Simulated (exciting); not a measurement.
```cif
data_structure
_symmetry_space_group_name_H-M 'P 1'
_symmetry_Int_Tables_number 1
_cell_length_a 3.3026
_cell_length_b 3.3026
_cell_length_c 3.3026
_cell_angle_alpha 90.000
_cell_angle_beta 90.000
_cell_angle_gamma 90.000
_cell_volume 36.02
loop_
_atom_site_label
_atom_site_type_symbol
_atom_site_fract_x
_atom_site_fract_y
_atom_site_fract_z
_atom_site_occupancy
Ta1 Ta 0.00000 0.00000 0.00000 1
Ta2 Ta 0.50000 0.50000 0.50000 1
```

Space group Im-3m.

Method: Kohn-Sham DFT of a periodic cell, RPBE, all-electron LAPW+lo, shipped species files (exciting sodium).

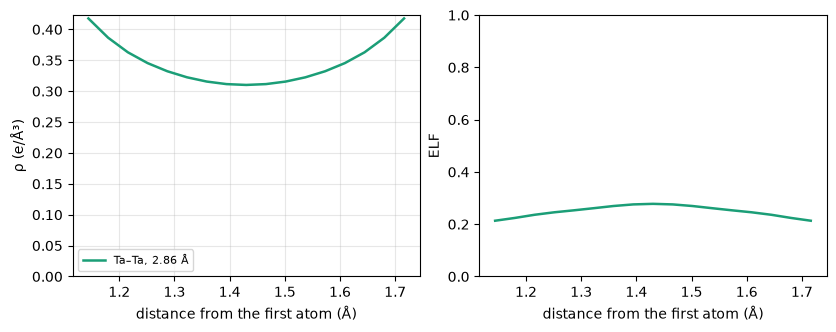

Ta. Electron density and ELF along straight lines between neighbouring atoms. The curves leave out the atomic cores.

What can be read from the curves?

Answer. Ta–Ta (2.86 Å): ρ is about 0.31 e/Å³ halfway; the ELF is about 0.30 at the midpoint; no shared electron pair shows on this line.

The RPBE band structure behind this took 51 s of wall time on one thread of Arm Neoverse V1. The command was `OMP_NUM_THREADS=1 exciting_smp`. The host was shared with other jobs, which can slow a run.
